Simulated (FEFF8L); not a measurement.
# Fine structure above the Te K edge of ZrGeTe

ZrGeTe (space group P4/nmm, No. 129); a = 3.866 Å and c = 8.599 Å. The EXAFS of the Te atoms was computed with FEFF from the structure: scattering paths within 6.1 Å, amplitude factor 0.9. Left: the oscillations, weighted by k². Right: the size of their Fourier transform over k from 3 to 14.5 1/Å. Ticks at the foot mark the neighbours' distances.

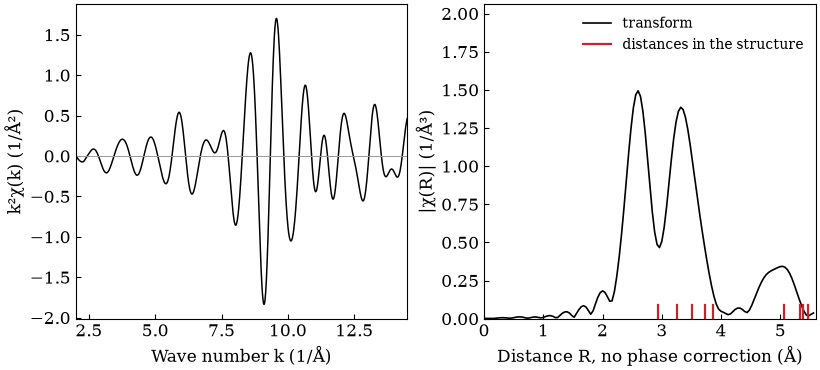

The nearest neighbours are four Zr at 2.93 Å, one Zr at 3.26 Å, four Te at 3.51 Å and four Ge at 3.74 Å. The transform's peaks needn't stand at these distances: no phase correction is made, shells interfere, scattering over several neighbours adds peaks of its own, and a heavy neighbour alone can give two peaks. The damping is that of 77 K in a Debye model with an assumed Debye temperature of 220 K. As all pairs share one Debye temperature, stiff bonds come out too soft and soft ones too stiff.

Cost of the run (FEFF8L, EXAFS paths, ZrGeTe, core hole full): 11 s of wall time on 1 thread of Arm Neoverse V1, shared host.
